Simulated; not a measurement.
# Counting the atoms in a cell of Mo₃Ge

Mo₃Ge (space group Pm3̄n, No. 223); a = 4.908 Å. The picture shows the structure after relaxing cell and atoms with PBEsol.

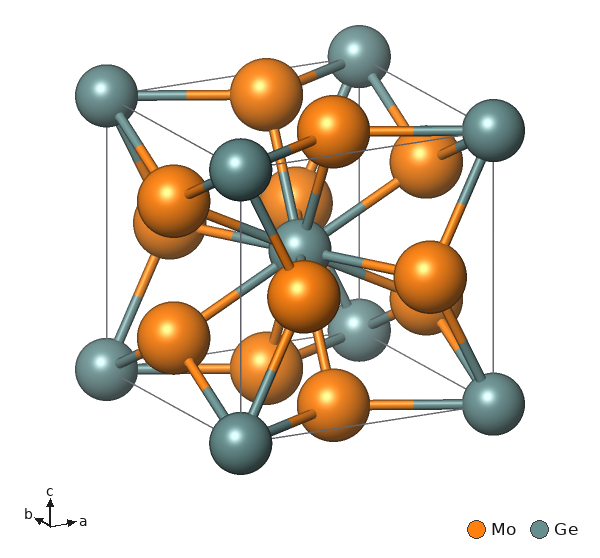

The picture shows more atoms than one cell owns: a corner is shared by eight cells, an edge by four and a face by two. That gives:

| element | place | drawn | share of each | atoms |
| --- | --- | --- | --- | --- |
| Mo | on a face | 12 | 1/2 | 6 |
| Ge | at a corner | 8 | 1/8 | 1 |
| Ge | inside | 1 | 1 | 1 |

So the cell holds 6 Mo and 2 Ge, which is two formula units of Mo₃Ge.

Its volume is 118.23 Å³ and the atoms in it weigh 720.96 u, so the density is 720.96 × 1.6605 / 118.23 = 10.13 g/cm³.

Whether Mo₃Ge takes this structure at room conditions isn't tested here.

Measured cost: 14 s on 4 threads of Arm Neoverse V2, shared host (cell relaxation, PBEsol, GeMo3, 8 atoms, k-mesh 6×6×6, cutoff 420 eV).
